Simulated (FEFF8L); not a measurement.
# KF: extended fine structure at the K K edge

Carobbiite (KF) (space group Fm3̄m, No. 225), a = 5.344 Å. The EXAFS of the K atoms was computed with FEFF from the structure: scattering paths within 5.5 Å, amplitude factor 1. Left: the oscillations, weighted by k². Right: the size of their Fourier transform over k from 3 to 11.5 1/Å. Ticks at the foot mark the neighbours' distances.

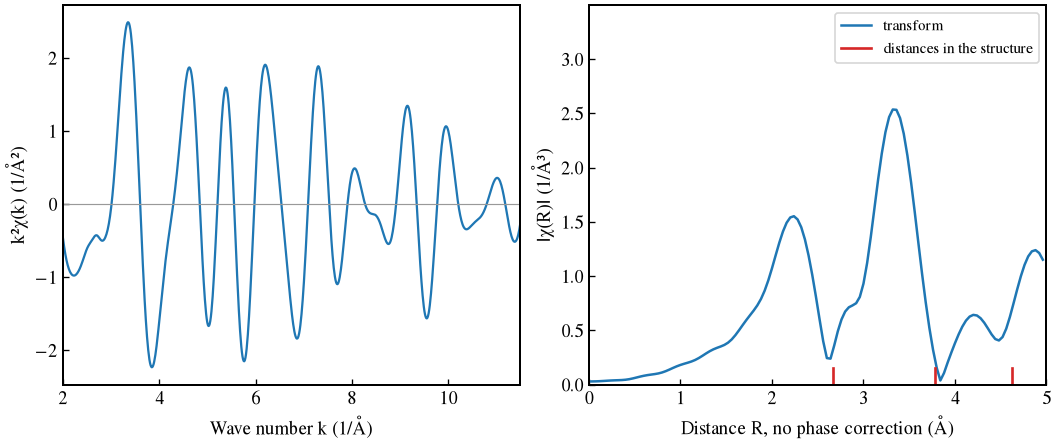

The transform's first clear peak stands at 2.23 Å, 0.44 Å short of the nearest shell (six F at 2.67 Å): without a phase correction peaks appear at too small a distance. Farther out follow 12 K at 3.78 Å and eight F at 4.63 Å. The highest peak lies at 3.34 Å. The curves are for 77 K; the thermal damping follows a Debye model with 430 K, an assumed value. One Debye temperature serves for all pairs, so stiff bonds are damped too much and soft ones too little.

Measured cost: 8.5 s on 1 thread of Arm Neoverse V2, shared host (FEFF8L, EXAFS paths, KF, core hole full).
